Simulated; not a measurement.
Ga$_{2}$CuAs$_{2}$ (slab)

```xyz
5
Lattice="4.0137 0.0000 0.0000 0.0000 4.0137 0.0000 0.0000 0.0000 21.6701" Properties=species:S:1:pos:R:3 pbc="T T T"
As    0.0000    2.0069    4.0001
Ga    2.0069    2.0069    5.4190
As    2.0069    0.0000    6.9619
Ga    0.0000    0.0000    8.3701
Cu    0.0000    0.0000   10.8701
```

A point of a scan over the structure, not its minimum; not relaxed (largest force 1.1 eV/Å); PAW files of the earlier set (soft_1); spin-polarised.

Method: DFT PBE+D3(BJ), scalar-relativistic, plane waves, PAW.

The density is the valence pseudo-density of a PAW calculation; it isn't the true density close to the nuclei.

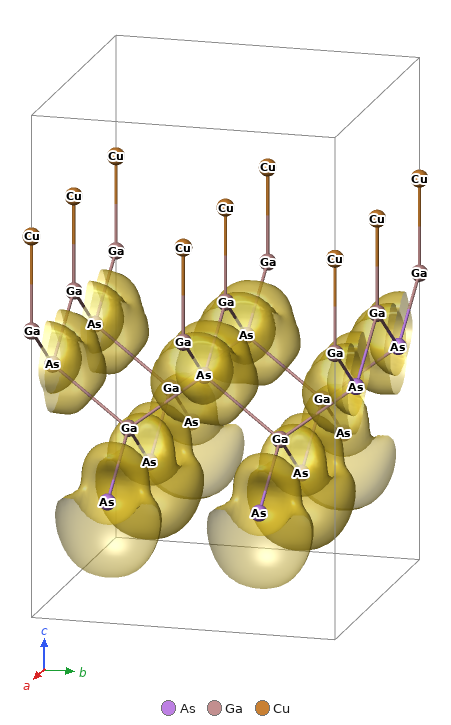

Figure 1. Isosurface of the electron localisation function at 0.6 (yellow), seen slightly off an axis. Only the valence region is drawn (cores and ρ < 0.01 e/Å³ removed). Sticks mark near contacts.

### Describe the localisation domains.

The ELF exceeds this value in two regions on As in which the atom's valence shell and bonds are merged, counted in one cell of 5 atoms. Counts are for one cell; the picture repeats the cell along the surface. Profiles from the grid: Ga–As (2.45 Å): the ELF peaks at about 0.75 between the atoms. Ga–Cu (2.50 Å): the ELF is about 0.50 at the midpoint.

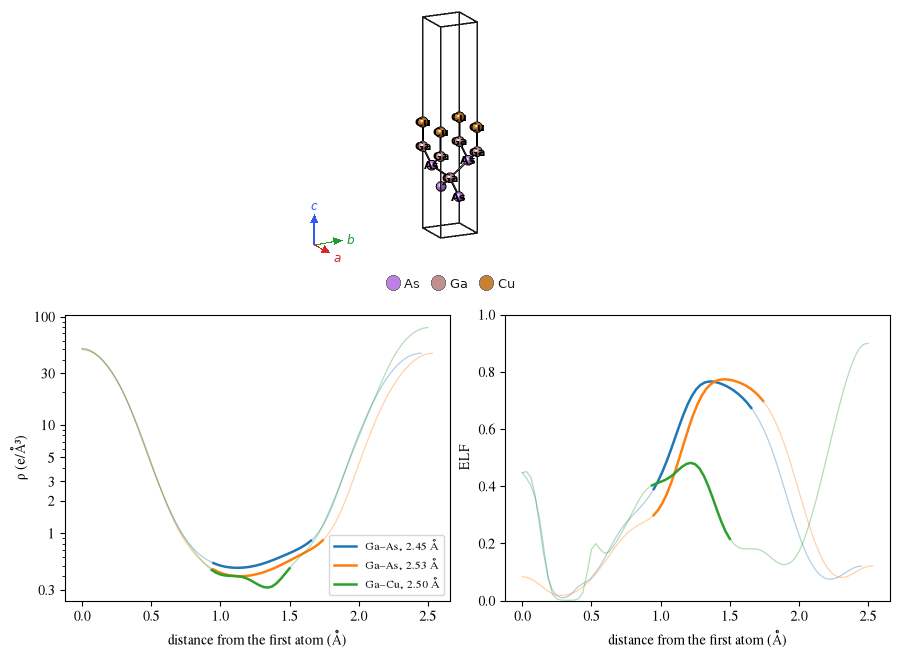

Figure 2. Valence pseudo-density and ELF along straight lines between neighbouring atoms. Thin, pale parts lie inside the atomic spheres. The structure is drawn too.

### What can be read from the curves?

Ga–As (2.45 Å): ρ at the midpoint is about 0.49 e/Å³; the ELF peaks at about 0.75 between the atoms.
Ga–As (2.53 Å): ρ at the midpoint is about 0.42 e/Å³; the ELF peaks at about 0.75 between the atoms.
Ga–Cu (2.50 Å): the density is about 0.35 e/Å³ at the midpoint; the ELF is about 0.50 at the midpoint.

### Does the calculation give a band gap?

It is gapless in this calculation (a metal or semimetal).

Run time: a run of the PBE+D3(BJ) single point behind this (5 atoms in its input) took 1.8 min of wall time on one thread of Arm Neoverse V2, with a peak memory of 0.72 GiB. Command: `dft run input.yaml --threads 1 --pin off --max-ram 3072MiB --backend cpu --events-out ev --progress --plain --runs-dir out`. The host was shared, and the program was a development build.
